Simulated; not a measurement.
**What other settings do to the phonons of CsH (Pm-3m)**

Aim: a phonon run on CsH (Pm-3m) at the usual settings, then tests of other inputs against it.

Method: DFT LDA, scalar-relativistic, plane waves, PAW.

**1. The structure**

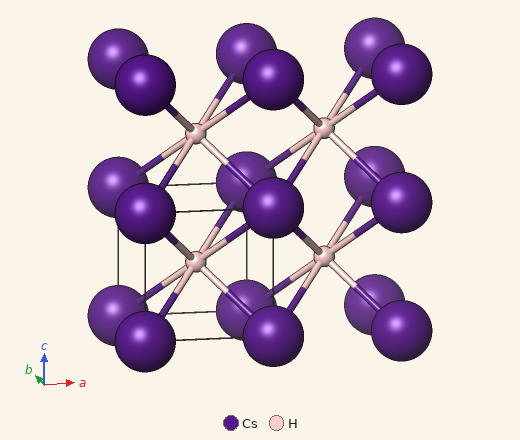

The starting structure, seen slightly off an axis (caesium purple, hydrogen pink). 2×1×2 cells are drawn. Some periodic images of atoms are drawn too.

**2. Linear response at the zone centre**

The cell comes from relaxations at this level that are not shown. The zone centre comes first: it holds the modes that light can see, as far as symmetry allows. The response to a homogeneous field gives the Born charges and the dielectric tensor, and its change with displacement the Raman tensors.

input.yaml

```yaml
crystal:
  lattice:
    - [3.6386772484, 0.0, 0.0]
    - [0.0, 3.6386772484, 0.0]
    - [0.0, 0.0, 3.6386772484]
  atoms:
    - { symbol: Cs, position: [0.0, 0.0, 0.0] }
    - { symbol: H, position: [0.5, 0.5, 0.5] }
kpoints:
  mp_grid: { grid: [8, 8, 8] }
hamiltonian:
  xc: lda
scf:
  occupations: { method: fixed }
output:
  eigenvalues: true
phonons:
  method: dfpt
  dielectric: true
  rigid_motions: translations
  raman: true
```

Launch:

```console
dft run input.yaml --threads 4 --pin off --max-ram 7168MiB --backend cpu --events-out ev --progress --plain --runs-dir out
```

Numbers of over 12 decimals in the logs are rounded to 6 here.

What it wrote:

```text
Engine: dft, aarch64-unknown-linux-gnu
Pseudopotentials: kind: paw
Pseudopotential: Cs, paw, valence charge 9, recommended cutoff 420 eV (normal), Cs.paw
Pseudopotential: H, paw, valence charge 1, recommended cutoff 420 eV (normal), H.paw
Functional definition: SPW92
  exchange = slater_x
  correlation = pw_c
Crystal: 2 atoms, lattice volume = 48.176 Å³
Basis set: ecut = 420 eV, 925 PW (Γ), exchange–correlation on 50×50×50 points (8 copies of the dense FFT grid, shifted against one another)
Bands: 9, of which v1, the nominal top of the filled ones, is band 5 counted from 1 (4 counted from 0)
Symmetry: 48 space group operations
k-points: 75 of 512 (irreducible under 8 space group operations, time reversal used)
Non-local potential: Cs, projectors of the file, l = 0: 3, l = 1: 2, l = 2: 2, l = 3: 2
Non-local potential: H, projectors of the file, l = 0: 2, l = 1: 1
PAW form: soft (Blöchl's): semilocal exchange-correlation on the pseudo side does not see the compensation charge
PAW frozen core: Cs, regenerated for the run's functional, and the local potential with it (the file was generated under x = pbe(κ = 0.804, μ = 0.219515), c = pbe(β = 0.066725))
PAW one-centre angular grid: Cs, 194 points (default); XC on 64 Gauss nodes
PAW one-centre angular grid: H, 110 points (default); XC on 64 Gauss nodes
Initial density: superposition of atomic densities (neutral atoms: chi_scale 0, normalization atom), corrected by the library's trained network
Initial wavefunctions: pseudopotential atomic-orbital guess
Functional: x = slater, c = lda
SCF iter   1: F=—  HF=-5520.975999 eV  |F-HF|=—  |Δ(HF+E_count)|=         —  Δρ=9.05e-3  dr2=4.71e-2  ethr=1.77e-3  ⟨swp⟩=4.8  Hψ=4398  notcnv=0  defer=133
preconditioner: auto → none  [insulator: Δε(μ)=2.148 eV  Ē_g=11.926 eV  n_scr=6 (ndim 8)  ℏωp=15.1 eV  f_vac=0.000  ε∞_Penn≈2.6]
SCF iter   2: F=—  HF=-5520.958591 eV  |F-HF|=—  |Δ(HF+E_count)|=   1.74e-2  Δρ=1.72e-3  dr2=1.11e-3  ethr=4.71e-4  ⟨swp⟩=2.2  Hψ=1474  notcnv=0  defer=146
SCF iter   3: F=—  HF=-5520.958431 eV  |F-HF|=—  |Δ(HF+E_count)|=   1.60e-4  Δρ=6.39e-4  dr2=1.27e-4  ethr=1.11e-5  ⟨swp⟩=2.0  Hψ=1024  notcnv=0  defer=149
SCF iter   4: F=—  HF=-5520.958441 eV  |F-HF|=—  |Δ(HF+E_count)|=   9.93e-6  Δρ=9.17e-5  dr2=1.75e-6  ethr=1.27e-6  ⟨swp⟩=2.0  Hψ=952  notcnv=0  defer=95
SCF iter   5: F=—  HF=-5520.958441 eV  |F-HF|=—  |Δ(HF+E_count)|=   3.42e-7  Δρ=7.62e-6  dr2=2.98e-8  ethr=1.75e-8  ⟨swp⟩=2.8  Hψ=1044  notcnv=0  defer=13
SCF iter   6: F=—  HF=-5520.958441 eV  |F-HF|=—  |Δ(HF+E_count)|=   1.09e-7  Δρ=1.10e-6  dr2=3.67e-10  ethr=2.98e-10  ⟨swp⟩=2.0  Hψ=986  notcnv=0  defer=6
SCF iter   7: F=-5520.958441 eV  HF=-5520.958441 eV  |F-HF|=2.73e-12  |Δ(HF+E_count)|=  2.07e-10  Δρ=6.80e-8  dr2=1.16e-12  ethr=1.00e-12  ⟨swp⟩=7.5  Hψ=4348  notcnv=0
SCF 1 converged in 7 iterations: F = -5520.958441 eV  dr2 = 1.16e-12
  greatest PAW one-centre occupation: 0.928 electrons in one spin orbital (limit 2), on the Cs atom at site 0 (counted from 0), in its partial waves of l = 0
DFPT response loops at Γ: preconditioner auto → none (the input reference at scf.mixing.eps_inf says where Resta's filter doesn't serve); β = 0.50; Broyden in place of MSR1
── the response to a field inside a basis, on 10×10×10 k-points: an SCF that follows is theirs, and a resumed run solves both again ──
Bands: 6, of which v1, the nominal top of the filled ones, is band 5 counted from 1 (4 counted from 0)
k-points: 35
Initial density: handed on by an earlier stage of this run
Initial wavefunctions: pseudopotential atomic-orbital guess (no wavefunctions were taken with the density)
Eigensolver: Dense (35 Hₖ)
SCF iter   1: F=—  HF=-5520.958482 eV  |F-HF|=—  |Δ(HF+E_count)|=         —  Δρ=1.52e-4  dr2=1.80e-6  ethr=1.00e-1
preconditioner: auto → none  [insulator: Δε(μ)=2.540 eV  Ē_g=10.274 eV  n_scr=6 (ndim 8)  ℏωp=15.1 eV  f_vac=0.000  ε∞_Penn≈3.2]
SCF iter   2: F=—  HF=-5520.958483 eV  |F-HF|=—  |Δ(HF+E_count)|=   9.71e-7  Δρ=7.37e-5  dr2=4.03e-7  ethr=1.80e-8
SCF iter   3: F=—  HF=-5520.958483 eV  |F-HF|=—  |Δ(HF+E_count)|=   3.70e-7  Δρ=7.07e-6  dr2=1.04e-8  ethr=4.03e-9
SCF iter   4: F=-5520.958483 eV  HF=-5520.958483 eV  |F-HF|=8.19e-12  |Δ(HF+E_count)|=   1.34e-9  Δρ=3.31e-7  dr2=3.64e-11  ethr=1.04e-10
SCF 1 converged in 4 iterations: F = -5520.958483 eV  dr2 = 3.64e-11
DFPT response loops at Γ: mixed as the last ones told, above
DFPT response loops at Γ: mixed as the last ones told, above
WARN: field response: ε∞ stands inside a basis, on 10×10×10 points; the force constants stand on the 8×8×8 k-mesh, whose period is 13.39 times the interband length at k = (-0.5000, -0.5000, -0.5000), direct gap 2.420 eV, under 14: take them and everything formed from them as unconverged, and compare with a denser kpoints.mp_grid
SCF converged after 7 iterations
Free energy (F): -5520.958441 eV
Harris-Foulkes:  -5520.958441 eV  (|F-HF|=2.73e-12)
Internal energy: -5520.958441 eV  (E = F + TS)
E sigma→0 (E₀):  -5520.958441 eV
Fermi energy:    5.324753 eV
--- Per-component energies (eV) ---
  E_band       = -41.172584
  E_kinetic    = 156.178191
  E_local      = -204.899054  (includes V_loc(G=0)·N_el)
  E_nonlocal   = 33.805116
  E_hartree    = 68.201972
  E_xc         = -182.309300
  E_vxc        = -139.018683  (∫ρ·V_xc dr)
  E_paw        = -4903.283391  (= ΣΔE_a)
  E_vpaw       = -23.641063  (= ΣTr[D̂ρ^β])
  E_aug_tail   = -0.001034  (compensation charges beyond the density's cutoff)
  E_ewald      = -488.921499
  E_core_change = 0.270556  (= ΣΔE_core)
  E_smearing   = -0.000000  (= −TS)
  E_closure    = 0.000000  (closes the sum)
  Σ components = -5520.958441   (vs F -5520.958441, Δ=0.00e0)
--- Band table (eV; the first three rows and the last of 75) ---
  k-point 0: bands = ["-16.4945", "-2.1687", "-2.1687", "-2.1687", "3.1700", "8.4684", "8.4684", "13.5882", "15.7083"]
  k-point 1: bands = ["-16.4589", "-2.5781", "-2.1356", "-2.1356", "3.4853", "8.5743", "8.8947", "12.8815", "14.1828"]
  k-point 2: bands = ["-16.3706", "-3.4006", "-2.0538", "-2.0538", "4.1628", "8.8618", "9.2702", "12.7649", "12.8417"]
  k-point 74: bands = ["-15.7683", "-3.5291", "-3.5291", "-3.5291", "5.3248", "7.7445", "7.7445", "7.7445", "17.3491"]
--- Phonons (Γ-DFPT): 2 representative perturbations + reference, on 75 of 512 k-points (Σ response iterations 6) ---
  k mesh reduced under 8 symmetry operations, with k and −k counted as one. Each operation leaves every solved perturbation unchanged. A smaller set is not considered because the run solves the response to a homogeneous field
  ASR residual: 2.410e-5 → 0.000e0 eV/Å²; symmetrization residual: 1.908e-7 eV/Å²
  ASR residual per site (eV/Å²): 1.36e-5 2.41e-5
  Γ frequencies (cm⁻¹): 0.00 0.00 0.00 416.03 416.03 416.03
  ε∞ (high-frequency dielectric tensor):
        4.201827     0.000000     0.000000
        0.000000     4.201827     0.000000
        0.000000     0.000000     4.201827
  ε⁰ (static dielectric tensor: ions relaxed, cell fixed):
       12.206539    -0.000000     0.000000
       -0.000000    12.206539     0.000000
        0.000000     0.000000    12.206539
  ε⁰ − ε∞ (ionic part):
        8.004712    -0.000000     0.000000
       -0.000000     8.004712     0.000000
        0.000000     0.000000     8.004712
  softest optical mode at Γ: 416.03 cm⁻¹; the repairs (sum rule, projections) moved no ω² at Γ by more than (2.61 cm⁻¹)²
  Born effective charges Z* (e; rows j = field, columns β = displacement):
    site 0:
         1.16491   -0.00000    0.00000
        -0.00000    1.16491   -0.00000
         0.00000    0.00000    1.16491
    site 1:
        -1.16491    0.00000    0.00000
         0.00000   -1.16491    0.00000
         0.00000   -0.00000   -1.16491
  Z* charge neutrality: 5.213e-5 e pre-enforcement
  solved inside a basis spanned on kpoints, on 10×10×10 k-points transformed towards the longest dipole: ε∞ is read to err by 1.0e-2, Z* by 9.4e-3 e (field_mesh: kpoints solves on kpoints); Z* is corrected for what the basis lacks
  Raman tensors (in the event stream and the table raman_tensors.tsv): an entry may err by 7.0e-4 Å², one of the second-order susceptibility by 1.6e-19 pm/V (basis, points and sum rule); their sum over the sites missed zero by 2.329e-21 Å² ahead of its enforcement
  optical modes at Γ without the LO–TO term, one row a degenerate level:
      ω (cm⁻¹)  modes    IR ((D/Å)²/amu)  static Raman (Å⁴/amu)  depolarisation
        416.03      3            93.8835                 0.0000               —
  optical modes at Γ + LO–TO along q̂ = [1.0000, 0.0000, 0.0000]:
      ω (cm⁻¹)  modes    IR ((D/Å)²/amu)  static Raman (Å⁴/amu)  depolarisation
        416.03      2            62.5890                 0.0000               —
        709.09      1            31.2945                 0.0000               —
  optical modes at Γ + LO–TO along q̂ = [0.0000, 1.0000, 0.0000]:
      ω (cm⁻¹)  modes    IR ((D/Å)²/amu)  static Raman (Å⁴/amu)  depolarisation
        416.03      2            62.5890                 0.0000               —
        709.09      1            31.2945                 0.0000               —
  optical modes at Γ + LO–TO along q̂ = [0.0000, 0.0000, 1.0000]:
      ω (cm⁻¹)  modes    IR ((D/Å)²/amu)  static Raman (Å⁴/amu)  depolarisation
        416.03      2            62.5890                 0.0000               —
        709.09      1            31.2945                 0.0000               —
```

Run time: 22 s. Hardware: 4 threads of Arm Neoverse V1, shared host; peak memory 0.53 GiB; 81 s of CPU time.

In the SCF lines HF is the Harris–Foulkes energy and dr2 the Hartree energy of the density residual, in eV; the loop may stop once dr2 is under the threshold and the program's other checks hold. Hψ counts applications of the Hamiltonian.

This step gave:

```yaml
gap_on_the_k_mesh: 2.420 eV
volume_per_atom: 24.09 Å³
sum_rule_residual_before_enforcement: 2.41e-5 eV/Å²
miss_of_the_charge_sum_rule: 5.21e-5 e
estimated_error_of_the_dielectric_tensor: 0.01013
estimated_error_of_the_born_charges: 0.009376 e
point_group: m-3m
highest_optical_mode_at_the_zone_centre_no_lo_to_term: 416.0 cm⁻¹
lowest_optical_zone_centre_mode: 416.0 cm⁻¹
mean_high_frequency_dielectric_constant: 4.202
largest_born_charge_third_of_the_trace: 1.165 e
mean_static_dielectric_constant: 12.21
top_of_the_zone_centre_spectrum_with_the_field: 709.1 cm⁻¹
```

Without the LO-TO term. Patterns of degenerate modes are one choice out of their space. The modes at Γ (shares of kinetic energy by element, %):

| mode | frequency (cm⁻¹) | symmetry | Cs % | H % |
| --- | --- | --- | --- | --- |
| 1 | 0.0 | acoustic | 99 | 1 |
| 2 | 0.0 | acoustic | 99 | 1 |
| 3 | 0.0 | acoustic | 99 | 1 |
| 4 | 416.0 | T1u | 1 | 99 |
| 5 | 416.0 | T1u | 1 | 99 |
| 6 | 416.0 | T1u | 1 | 99 |

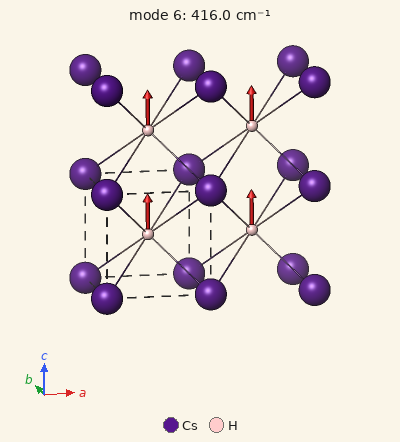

Displacement patterns of mode 6 at Γ; arrows are exaggerated. 2×1×2 cells are drawn. Some periodic images of atoms are drawn too.

Before it was imposed, the acoustic sum rule was missed by 2.4e-5 eV/Å² and the charge sum rule by 5.2e-5 e. Small misses are needed for a sound result but don't prove that mesh and cutoff are converged. The lowest optical mode is real, 416 cm⁻¹.

The log warns of the k mesh: “the force constants stand on the 8×8×8 k-mesh, whose period is 13.39 times the interband length at k = (-0.5000, -0.5000, -0.5000), direct gap 2.420 eV, under 14: take them and everything formed from them as unconverged”.

**3. Phonons on a q mesh**

Stability and thermal properties need the whole zone. Linear response on a 4×4×4 q mesh gives force constants as far as a supercell of that size would, and the tensors from the zone-centre run are typed in so that the long-range dipole term is interpolated apart.

input.yaml, the sections that differ from step 2:

```yaml
phonons:
  method: dfpt
  qmesh: [4, 4, 4]
  temperatures: { t_max: 1000, t_step: 50 }
  qpath:
    path:
      - [[0.0, 0.0, 0.0], [0.0, 0.5, 0.0], [0.5, 0.5, 0.0], [0.0, 0.0, 0.0], [0.5, 0.5, 0.5], [0.0, 0.5, 0.0]]
      - [[0.5, 0.5, 0.5], [0.5, 0.5, 0.0]]
    npoints: 10
  non_analytic_term:
    high_frequency_dielectric_tensor: [[4.2018, 0.0, 0.0], [0.0, 4.2018, 0.0], [0.0, 0.0, 4.2018]]
    born_effective_charges:
      - { species: Cs, tensor: [[1.1649, 0.0, 0.0], [0.0, 1.1649, 0.0], [0.0, 0.0, 1.1649]] }
      - { species: H, tensor: [[-1.1649, 0.0, 0.0], [0.0, -1.1649, 0.0], [0.0, 0.0, -1.1649]] }
    source: "zone-centre run at this cell"
# crystal, kpoints, hamiltonian, scf, output: as in step 2
```

What it wrote:

```text
[...]
Crystal: 2 atoms, lattice volume = 48.176 Å³
Basis set: ecut = 420 eV, 925 PW (Γ), exchange–correlation on 50×50×50 points (8 copies of the dense FFT grid, shifted against one another)
Bands: 9, of which v1, the nominal top of the filled ones, is band 5 counted from 1 (4 counted from 0)
Symmetry: 48 space group operations
k-points: 35 of 512
[...]
SCF iter   1: F=—  HF=-5520.975967 eV  |F-HF|=—  |Δ(HF+E_count)|=         —  Δρ=9.05e-3  dr2=4.70e-2  ethr=1.77e-3  ⟨swp⟩=5.1  Hψ=2065  notcnv=0  defer=62
[...]
SCF iter   7: F=-5520.958441 eV  HF=-5520.958441 eV  |F-HF|=9.09e-13  |Δ(HF+E_count)|=  1.90e-10  Δρ=7.54e-8  dr2=1.62e-12  ethr=1.00e-12  ⟨swp⟩=8.2  Hψ=2249  notcnv=0
SCF 1 converged in 7 iterations: F = -5520.958441 eV  dr2 = 1.62e-12
[...]
NSCF: frozen V_eff on 35 k-points
[...]
DFPT response loops at q = (0, 0, 0) (fractional): preconditioner auto → none (the input reference at scf.mixing.eps_inf says where Resta's filter doesn't serve); β = 0.50; Broyden in place of MSR1
[...]
SCF converged after 7 iterations
Free energy (F): -5520.958441 eV
[...]
Internal energy: -5520.958441 eV  (E = F + TS)
E sigma→0 (E₀):  -5520.958441 eV
Fermi energy:    5.324752 eV
[...]
--- Band table (eV; the first three rows and the last of 35) ---
[...]
--- Phonons (Γ-DFPT): 2 representative perturbations + reference (Σ response iterations 7) ---
  ASR residual: 1.672e-5 → 0.000e0 eV/Å²; symmetrization residual: 2.181e-7 eV/Å²
  ASR residual per site (eV/Å²): 1.67e-5 5.82e-6
  Γ frequencies (cm⁻¹): 0.00 0.00 0.00 416.03 416.03 416.03
--- Phonons (arbitrary-q DFPT): 10 irreducible q on the 4×4×4 mesh ---
  q = [0.0000, 0.0000, 0.0000] (star 1, of the zone-centre solve; hermiticity 6.85e-7, symmetrization 5.96e-13): 0.00 0.00 0.00 416.03 416.03 416.03
  q = [0.0000, 0.0000, 0.2500] (star 6, 4 solved perturbations in 640 linear systems a pass and spin channel, the states on 200 of 512 k-point pairs; hermiticity 6.21e-8, symmetrization 2.26e-14): 26.11 26.11 68.66 460.50 460.50 716.74
[...]
q = [0.0000, 0.2500, -0.5000] (star 12, 6 solved perturbations on 200 of 512 k-point pairs; hermiticity 5.59e-8, symmetrization 8.93e-15): 30.17 66.17 91.86 455.42 494.14 617.55
[...]
sum rule: each row above includes the acoustic sum rule's correction from the zone centre's row sums; it moved no ω² by more than (1.25 cm⁻¹)²
  mesh force constants: q→R imaginary residual 2.03e-19; ASR residual 1.672e-5 → 0.000e0 eV/Å²; symmetrization residual 1.332e-15 eV/Å²
  interpolated dispersion: 63 rows × 6 modes
  density of states and harmonic sums: on the 20×20×20 q-mesh, interpolated from the force constants of a 4×4×4 supercell (with the dipole–dipole term of supplied tensors)
  largest difference from the sums on the solved wave vectors: F 9.79e-3 eV, S 1.39e-5 and C_V 3.99e-6 eV/K
  zero-point energy: 0.109547 eV/cell   skipped modes (ω ≤ 0): 3   left out of the sums: 6.25e-5 of the cell's modes: C_V's classical limit lies that fraction below 3 k_B per atom; for a crystal, a wire or a layer, F and S can be off by more, and a phonons.interpolated_qmesh denser along its periods is the remedy for the sampling
```

Wall time 61 s (4 threads); peak memory 0.62 GiB; 3.9 min of CPU time.

This step gave:

```
sum-rule residual before enforcement                       : 1.67e-5 eV/Å²
lowest frequency on the path                               : 0 cm⁻¹
highest frequency on the path or at a solved wavevector    : 722.3 cm⁻¹
mean frequency                                             : 294.5 cm⁻¹
Debye temperature (second moment)                          : 704 K
logarithmic mean frequency                                 : 173.9 cm⁻¹
lowest mode on the q mesh (acoustic modes at Γ apart)      : 26.11 cm⁻¹
zero-point energy per atom                                 : 54.77 meV
heat capacity at 300 K                                     : 19.90 J/(mol atoms K)
vibrational entropy at 300 K                               : 32.41 J/(mol atoms K)
edges of the widest gap between branches, on path and mesh : 96.5, 404.1 cm⁻¹
```

Frequencies (cm⁻¹) solved at each irreducible wavevector; negative means imaginary. Frequencies by wavevector, by row:

| q in reciprocal lattice units | star | mode 1 | mode 2 | mode 3 | mode 4 | mode 5 | mode 6 |
| --- | --- | --- | --- | --- | --- | --- | --- |
| 0 0 0 | 1 | 0 | 0 | 0 | 416 | 416 | 416 |
| 0 0 0.25 | 6 | 26.1 | 26.1 | 68.7 | 460.5 | 460.5 | 716.7 |
| 0 0 -0.5 | 3 | 31.9 | 31.9 | 96.5 | 497.4 | 497.4 | 722.3 |
| 0 0.25 0.25 | 12 | 28.7 | 63.3 | 73 | 458.9 | 464.1 | 654.5 |
| 0 0.25 -0.5 | 12 | 30.2 | 66.2 | 91.9 | 455.4 | 494.1 | 617.5 |
| 0 -0.5 -0.5 | 3 | 28 | 86.4 | 86.4 | 404.1 | 493.1 | 493.1 |
| 0.25 0.25 0.25 | 8 | 63.1 | 63.1 | 71.9 | 499.8 | 499.8 | 585 |
| 0.25 0.25 -0.5 | 12 | 61.8 | 65.7 | 87.9 | 463.5 | 532.6 | 575.6 |
| 0.25 -0.5 -0.5 | 6 | 61.2 | 83.3 | 83.3 | 510.9 | 535.6 | 535.6 |
| -0.5 -0.5 -0.5 | 1 | 79.9 | 79.9 | 79.9 | 572.5 | 572.5 | 572.5 |

Symmetry leaves 10 wavevectors to solve. The lowest mode among them, the acoustic zeros apart, lies at q = (0, 0, 0.25) and is real, 26.1 cm⁻¹.

**4. Test: Raman on, field off**

The change under test: Raman on, field off. Against the base run the input also has no q mesh and a cap on SCF iterations.

input.yaml, the sections that differ from step 3:

```yaml
scf:
  occupations: { method: fixed }
  max_iter: 100
phonons:
  method: dfpt
  dielectric: false
  raman: true
# crystal, kpoints, hamiltonian, output: as in step 3
```

What it wrote:

```text
Error: invalid value for `phonons.raman`: set without dielectric: true under method: dfpt — Raman tensors are formed of the response to a field; remove raman, or set dielectric: true
```

Wall time 0.02 s (4 threads); peak memory 0.031 GiB.

The program refused the input before any cycle.

The program's message: “Error: invalid value for `phonons.raman`: set without dielectric: true under method: dfpt — Raman tensors are formed of the response to a field; remove raman, or set dielectric: true”

The fault put into the input: Raman tensors without the field response.

[end of part 1 of 2]

[Logs are printed without paths, hosts, clocks, repeated set-up lines and the standing remarks that a program may print on its own settings, such as how far it seeks lower states.]

[Hosts, paths, dates, database ids (printed as entryN), source tags and the programs' standing remarks are cut or masked in the printed files.]
